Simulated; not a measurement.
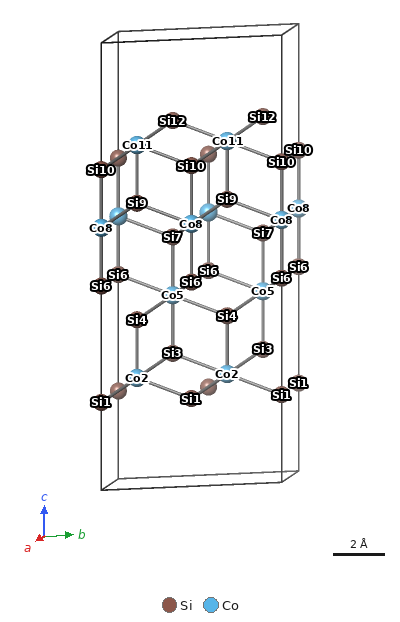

**Figure 1.** The structure (ball-and-stick view of the 1 × 2 repeat of the cell, with the vacuum cut short, seen slightly off an axis; atoms are numbered from 1 in the order of the input).

**Single-point calculation, with input and output: CoSi₂**

- system: CoSi₂ (slab, 12 atoms in the cell)
- method: DFT, PBE, plane waves, PAW, no spin polarisation

The structure derives from a Materials Project entry. Figures and captions count atoms from 1; the log counts them from 0 in places.

Input file:
```yaml
crystal:
  lattice:
    - [3.7897960487, 0.0, 0.0]
    - [-1.8948980243, 3.2820596533, 0.0]
    - [0.0, 0.0, 25.8302443066]
  atoms:
    - { symbol: Si, position: [0.0, 0.0, 0.2903573002] }
    - { symbol: Co, position: [0.6666666667, 0.3333333333, 0.3203062573] }
    - { symbol: Si, position: [0.3333333333, 0.6666666667, 0.3502552144] }
    - { symbol: Si, position: [0.6666666667, 0.3333333333, 0.4101531287] }
    - { symbol: Co, position: [0.3333333333, 0.6666666667, 0.4401020858] }
    - { symbol: Si, position: [0.0, 0.0, 0.4700510429] }
    - { symbol: Si, position: [0.3333333333, 0.6666666667, 0.5299489571] }
    - { symbol: Co, position: [0.0, 0.0, 0.5598979142] }
    - { symbol: Si, position: [0.6666666667, 0.3333333333, 0.5898468713] }
    - { symbol: Si, position: [0.0, 0.0, 0.6497447856] }
    - { symbol: Co, position: [0.6666666667, 0.3333333333, 0.6796937427] }
    - { symbol: Si, position: [0.3333333333, 0.6666666667, 0.7096426998] }
basis:
  ecutwfc: 420
kpoints:
  mp_grid: { grid: [9, 9, 1] }
hamiltonian:
  xc: pbe
scf:
  occupations: { method: gaussian, width: 0.1 }
  algorithm: density_mixing
  lower_state_search: light
output:
  forces: true
  eigenvalues: true
  stress: true
efield:
  axis: 3
  dipole_correction: true
  ramp_width: 0.04
```

Run on 4 threads of Arm Neoverse V2, 128 GiB of memory available, shared host.

Command:
```bash
dft run input.yaml --threads 4 --pin off --max-ram 8192MiB --backend cpu --events-out ev --progress --plain --runs-dir out
```

What the program printed:
```
Engine: dft, aarch64-unknown-linux-gnu
Pseudopotentials: kind: paw
Pseudopotential: Si, paw, valence charge 4, recommended cutoff 420 eV (normal), Si.paw
Pseudopotential: Co, paw, valence charge 17, recommended cutoff 420 eV (normal), Co.paw
Functional definition: PBE
  parameter kappa = 0.804
  parameter beta = 0.06672455060314922
  exchange = pbe_x(kappa = kappa, mu = beta*pi^2/3)
  correlation = pbe_c(beta = beta)
Crystal: 12 atoms, lattice volume = 321.285 Å³
Basis set: ecut = 420 eV, 6291 PW (Γ), exchange–correlation on 54×54×360 points (8 copies of the dense FFT grid, shifted against one another)
Bands: 62, of which v1, the nominal top of the filled ones, is band 50 counted from 1 (49 counted from 0)
Symmetry: 6 space group operations
k-points: 12 of 81 (time reversal used)
Non-local potential: Si, projectors of the file, l = 0: 2, l = 1: 2, l = 2: 2
Non-local potential: Co, projectors of the file, l = 0: 3, l = 1: 2, l = 2: 3, l = 3: 1
PAW form: soft (Blöchl's): semilocal exchange-correlation on the pseudo side does not see the compensation charge
PAW one-centre angular grid: Si, 110 points (default); XC on 64 Gauss nodes
PAW one-centre angular grid: Co, 590 points (default); XC on 64 Gauss nodes
Initial density: superposition of atomic densities (neutral atoms: chi_scale 0, normalization atom), corrected by the library's trained network
Initial wavefunctions: pseudopotential atomic-orbital guess
Functional: x = pbe(κ = 0.804, μ = 0.2195149727645171), c = pbe(β = 0.06672455060314922)
SCF iter   1: F=—  HF=-25594.385129 eV  |F-HF|=—  |Δ(HF+E_count)|=         —  Δρ=6.16e-3  dr2=5.55e-1  ethr=1.77e-3  p=0.000 e·Å  D=5.40e-14 V/Å  ΔV_dip=-0.00 eV  dr2_dipole=3.13e-8  V_vac-E_F(+/−)=4.75/4.75 eV  ⟨swp⟩=10.8  Hψ=4100  notcnv=0  defer=10
efield: sawtooth ramp at fractional position 0.9800 (placed from the atoms, in the widest stretch of the axis that holds none; the zero of the levels goes with the place), width 0.0400; the density the first Hamiltonian is built on has a dipole p = 0.000 e·Å; the dipole correction subtracts the counter field D = 5.40e-14 V/Å, which shifts the + side's vacuum level by -0.00 eV against the − side's; the planar-averaged density in the ramp window peaks in size at 9.1e-6 e/Å³
preconditioner: auto → LDOS  [metal: Δε(μ)=0.039 eV  Ē_g=6.532 eV  σ=0.100 eV  W_gap=0.22  n_scr=72 (ndim 8)  ℏωp=17.1 eV  f_vac=0.457  D(μ)=7.70/eV (n_scr^D=58)  β→1.0]
SCF iter   2: F=—  HF=-25594.361431 eV  |F-HF|=—  |Δ(HF+E_count)|=   2.37e-2  Δρ=3.62e-3  dr2=4.70e-2  ethr=5.55e-4  p=-0.000 e·Å  D=-1.12e-5 V/Å  ΔV_dip=0.00 eV  dr2_dipole=8.29e-8  V_vac-E_F(+/−)=4.89/4.89 eV  ⟨swp⟩=2.2  Hψ=1011  notcnv=0  defer=62
SCF iter   3: F=—  HF=-25594.364029 eV  |F-HF|=—  |Δ(HF+E_count)|=   2.60e-3  Δρ=3.19e-3  dr2=2.06e-2  ethr=4.70e-5  p=0.000 e·Å  D=1.94e-6 V/Å  ΔV_dip=-0.00 eV  dr2_dipole=1.83e-11  V_vac-E_F(+/−)=4.91/4.91 eV  ⟨swp⟩=2.8  Hψ=1347  notcnv=0  defer=62
SCF iter   4: F=—  HF=-25594.362606 eV  |F-HF|=—  |Δ(HF+E_count)|=   1.42e-3  Δρ=1.38e-3  dr2=4.40e-3  ethr=2.06e-5  p=0.000 e·Å  D=9.89e-7 V/Å  ΔV_dip=-0.00 eV  dr2_dipole=2.04e-11  V_vac-E_F(+/−)=4.92/4.92 eV  ⟨swp⟩=2.2  Hψ=1067  notcnv=0  defer=62
SCF iter   5: F=—  HF=-25594.362397 eV  |F-HF|=—  |Δ(HF+E_count)|=   2.08e-4  Δρ=4.05e-4  dr2=3.74e-4  ethr=4.40e-6  p=0.000 e·Å  D=7.69e-7 V/Å  ΔV_dip=-0.00 eV  dr2_dipole=2.45e-11  V_vac-E_F(+/−)=4.92/4.92 eV  ⟨swp⟩=2.0  Hψ=911  notcnv=0  defer=62
SCF iter   6: F=—  HF=-25594.362408 eV  |F-HF|=—  |Δ(HF+E_count)|=   1.04e-5  Δρ=1.13e-4  dr2=3.61e-5  ethr=3.74e-7  p=0.000 e·Å  D=3.41e-7 V/Å  ΔV_dip=-0.00 eV  dr2_dipole=5.30e-10  V_vac-E_F(+/−)=4.92/4.92 eV  ⟨swp⟩=2.1  Hψ=1027  notcnv=0  defer=62
SCF iter   7: F=—  HF=-25594.362425 eV  |F-HF|=—  |Δ(HF+E_count)|=   1.73e-5  Δρ=2.84e-5  dr2=4.93e-6  ethr=3.61e-8  p=0.000 e·Å  D=2.36e-7 V/Å  ΔV_dip=-0.00 eV  dr2_dipole=9.80e-11  V_vac-E_F(+/−)=4.92/4.92 eV  ⟨swp⟩=2.2  Hψ=1108  notcnv=0  defer=53
SCF iter   8: F=—  HF=-25594.362428 eV  |F-HF|=—  |Δ(HF+E_count)|=   3.04e-6  Δρ=3.35e-5  dr2=3.00e-6  ethr=4.93e-9  p=0.000 e·Å  D=1.02e-7 V/Å  ΔV_dip=-0.00 eV  dr2_dipole=1.29e-10  V_vac-E_F(+/−)=4.93/4.93 eV  ⟨swp⟩=2.0  Hψ=949  notcnv=0  defer=53
SCF iter   9: F=-25594.362429 eV  HF=-25594.362428 eV  |F-HF|=3.26e-7  |Δ(HF+E_count)|=   1.96e-7  Δρ=3.35e-6  dr2=2.72e-8  ethr=1.00e-10  p=0.000 e·Å  D=3.48e-8 V/Å  ΔV_dip=-0.00 eV  dr2_dipole=2.75e-12  V_vac-E_F(+/−)=4.93/4.93 eV  ⟨swp⟩=16.2  Hψ=4497  notcnv=0
SCF 1 converged in 9 iterations: F = -25594.362429 eV  dr2 = 2.72e-8
  greatest PAW one-centre occupation: 1.000 electrons in one spin orbital (limit 2), on the Co atom at site 7 (counted from 0), in its partial waves of l = 0
```

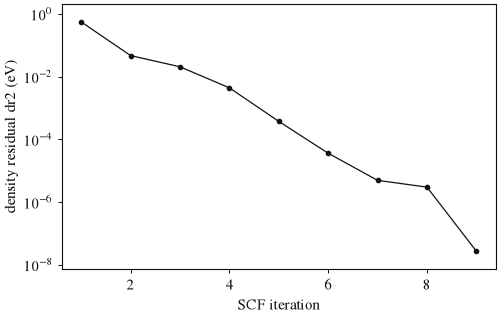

**Figure 2.** Convergence of the self-consistent field: density residual dr2 against the SCF iteration. The residual falls at every step.

```
SCF converged after 9 iterations
Free energy (F): -25594.362429 eV
Harris-Foulkes:  -25594.362428 eV  (|F-HF|=3.26e-7)
Internal energy: -25594.323122 eV  (E = F + TS)
E sigma→0 (E₀):  -25594.342775 eV
Entropy (-TS):   -0.039307 eV (-3.276 meV/atom)
Fermi energy:    3.573872 eV
Dipole field:    D = -0.000002 V/Å  (p = -0.000003 e·Å, saw-weighted, corrected)
Work function:   Φ+ = 4.9256 eV   Φ− = 4.9256 eV
Levels:          The Fermi level and band energies are counted from a zero that moves with the ramp; work functions are not
--- Per-component energies (eV) ---
  E_band       = -2047.171465
  E_kinetic    = 2176.738297
  E_local      = -104092.319262  (includes V_loc(G=0)·N_el)
  E_nonlocal   = 2008.719931
  E_hartree    = 50527.854758
  E_xc         = -1090.303830
  E_vxc        = -1212.413638  (∫ρ·V_xc dr)
  E_paw        = -10165.280679  (= ΣΔE_a)
  E_vpaw       = -1983.608595  (= ΣTr[D̂ρ^β])
  E_aug_tail   = 0.000497  (compensation charges beyond the density's cutoff)
  E_efield     = 0.000000  (sawtooth field / dipole correction)
  E_vefield    = 0.000000  (∫n·V_field dr)
  E_ewald      = 35040.267166
  E_smearing   = -0.039307  (= −TS)
  E_closure    = -0.000000  (closes the sum)
  Σ components = -25594.362429   (vs F -25594.362429, Δ=0.00e0)
--- Forces (eV/Å), atoms counted from 1 ---
  atom   1  Si    -0.00000000    -0.00000000     0.61992937
  atom   2  Co    -0.00000000     0.00000000    -0.36295105
  atom   3  Si     0.00000000    -0.00000000    -0.11040787
  atom   4  Si     0.00000000     0.00000000    -0.22018481
  atom   5  Co     0.00000000     0.00000000     0.16648828
  atom   6  Si     0.00000000    -0.00000000    -0.08395987
  atom   7  Si     0.00000000     0.00000000     0.08395943
  atom   8  Co    -0.00000000    -0.00000000    -0.16648696
  atom   9  Si    -0.00000000    -0.00000000     0.22018526
  atom  10  Si    -0.00000000     0.00000000     0.11040847
  atom  11  Co    -0.00000000     0.00000000     0.36294937
  atom  12  Si     0.00000000     0.00000000    -0.61992977
  max |Σ_I F_I| component: 1.50e-7 eV/Å
--- Stress (GPa, compression-positive) ---
       -1.149289       0.000000      -0.000000
       -0.000000      -1.149289       0.000000
       -0.000000       0.000000      -0.924033
  P = ⅓ Tr σ = -1.0742 GPa (-10.742 kbar)
--- Band table (eV; the first three rows and the last of 12) ---
  k-point 0: bands = ["-91.1547", "-91.1546", "-91.0058", "-91.0058", "-54.4745", "-54.4745", "-54.4743", "-54.4743", "-54.4633", "-54.4621", "-54.3264", "-54.3264", "-54.3264", "-54.3264", "-54.2965", "-54.2965", "-9.3035", "-8.6252", "-7.6282", "-6.4945", "-4.5803", "-2.9718", "-1.4420", "-0.3913", "-0.3913", "-0.1559", "-0.1559", "0.1309", "0.1309", "0.1425", "0.1425", "0.4823", "0.6216", "1.6410", "1.6410", "1.6891", "1.6891", "1.7458", "1.9754", "1.9754", "2.1257", "2.1257", "2.6970", "3.6694", "3.6694", "4.0678", "4.6936", "4.6936", "5.1242", "5.7641", "5.7641", "5.8429", "6.1866", "6.4601", "6.4666", "6.6688", "6.6688", "7.1535", "7.1535", "7.3402", "7.3402", "7.6592"]
  k-point 1: bands = ["-91.1546", "-91.1546", "-91.0058", "-91.0058", "-54.4747", "-54.4746", "-54.4746", "-54.4744", "-54.4633", "-54.4621", "-54.3266", "-54.3266", "-54.3265", "-54.3264", "-54.2965", "-54.2965", "-9.1377", "-8.4616", "-7.4683", "-6.3325", "-4.4708", "-2.9156", "-1.5208", "-0.8249", "-0.4435", "-0.3814", "-0.1315", "-0.1304", "-0.0554", "0.1789", "0.2701", "0.6936", "0.7524", "1.1924", "1.4192", "1.4807", "1.7155", "1.7472", "1.9869", "2.0144", "2.1342", "2.1384", "2.5458", "3.2227", "3.4298", "3.8773", "4.1042", "4.3107", "4.5225", "5.2630", "5.3778", "5.4912", "5.8890", "6.1282", "6.1615", "6.2833", "6.5753", "7.2568", "7.3607", "7.5219", "7.7880", "7.9687"]
  k-point 2: bands = ["-91.1546", "-91.1546", "-91.0058", "-91.0058", "-54.4753", "-54.4751", "-54.4747", "-54.4745", "-54.4631", "-54.4622", "-54.3272", "-54.3272", "-54.3266", "-54.3266", "-54.2964", "-54.2964", "-8.6453", "-7.9768", "-6.9972", "-5.8598", "-4.1848", "-2.9136", "-2.0819", "-1.6590", "-1.2223", "-0.6292", "-0.3342", "-0.2950", "-0.0646", "0.2923", "0.2927", "0.5870", "0.6859", "0.9634", "1.2001", "1.2054", "1.5783", "1.6621", "2.0058", "2.0374", "2.0793", "2.1540", "2.3390", "2.8221", "2.9469", "2.9697", "3.3902", "3.6280", "3.6620", "3.9997", "4.3637", "4.9829", "5.2065", "5.6616", "5.8853", "6.1800", "6.8800", "7.1858", "7.4572", "7.5671", "7.8701", "8.1528"]
  k-point 11: bands = ["-91.1546", "-91.1546", "-91.0057", "-91.0057", "-54.4758", "-54.4757", "-54.4757", "-54.4756", "-54.4625", "-54.4625", "-54.3277", "-54.3277", "-54.3277", "-54.3277", "-54.2963", "-54.2963", "-5.2532", "-5.2532", "-5.1380", "-4.8858", "-4.6836", "-4.6836", "-3.8842", "-3.8842", "-2.2564", "-1.8852", "-1.8852", "-1.2233", "-0.7851", "-0.7851", "-0.2279", "0.3976", "0.3976", "0.8292", "0.9634", "0.9634", "1.3761", "1.6604", "1.6604", "1.8630", "1.8630", "1.8869", "2.2548", "2.2548", "2.3491", "2.3669", "2.4469", "2.4469", "3.0285", "3.0285", "3.6176", "3.6406", "4.3155", "4.3155", "6.3342", "6.3745", "6.3745", "7.3701", "7.3701", "8.5749", "8.8627", "8.8627"]
```

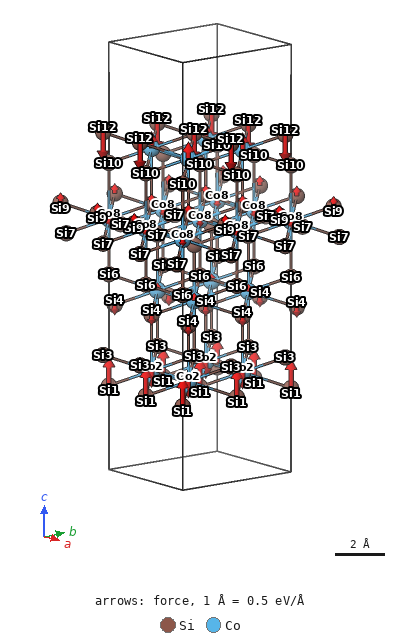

**Figure 3.** Forces on the atoms as red arrows (ball-and-stick view of the 2 × 2 repeat of the cell, with the vacuum cut short, seen slightly off an axis; bonded neighbours outside the cell are drawn too; atoms are numbered from 1 in the order of the input). The largest act on Si1, Si12 (0.62 eV/Å); Co2, Co11 (0.36 eV/Å); Si4, Si9 (0.22 eV/Å). The geometry is not a stationary point of this energy.

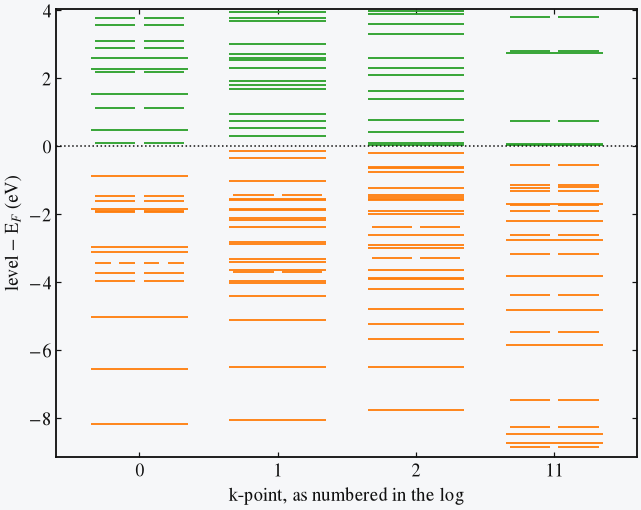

**Figure 4.** Kohn–Sham levels near the Fermi level (dotted) at the few k-points that the log prints; levels within 0.02 eV of each other stand side by side. The system is metallic on the full mesh.

Results in brief:

| quantity | value |
| --- | --- |
| outcome | converged |
| electrons treated | 100 |
| free energy | −25594.3624 eV |
| Fermi energy | 3.574 eV |
| gap on the k-point mesh | none (metallic) |
| largest force (length of the vector) | 0.620 eV/Å |
| wall time | 8.9 s (CPU time 29 s) |
| peak memory | 0.81 GiB |

Notes:

Settings chosen away from the usual ones: scf.algorithm set to density_mixing; scf.lower_state_search set to light. The run has no spin polarisation, so a magnetic state may lie lower.
